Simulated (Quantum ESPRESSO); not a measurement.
# Which axis? Three views of BaSi

BaSi (space group Cmcm, No. 63), a = 4.975 Å, b = 11.911 Å and c = 4.083 Å. The picture shows the structure after relaxing cell and atoms with PBEsol in Quantum ESPRESSO.

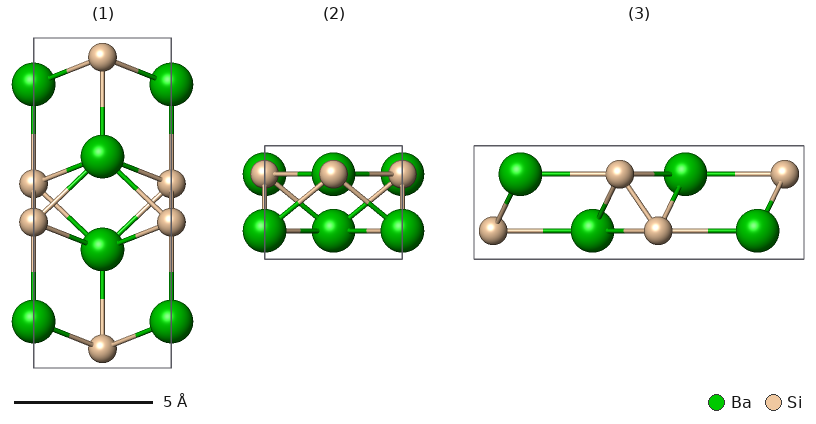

**Panel (1) looks down which axis?** Down c: its outline is spanned by a and b (4.97 by 11.91 Å), which the scale bar confirms.

**Panel (2) looks down which axis?** Down b: its outline is spanned by a and c (4.97 by 4.08 Å), which the scale bar confirms.

**Panel (3) looks down which axis?** Down a: its outline is spanned by b and c (11.91 by 4.08 Å), which the scale bar confirms.

Atoms that lie behind one another merge in such a view: the 12 balls drawn show at 8 places down a, 6 places down b and 12 places down c.

Run time: 5.2 min on 4 MPI ranks of Arm Neoverse V1, shared host (Quantum ESPRESSO's pw.x, cell relaxation, PBEsol, BaSi, 4 atoms, k-mesh 6×6×8, cutoff 598.7 eV).

[This study's Quantum ESPRESSO runs used version 7.5.]
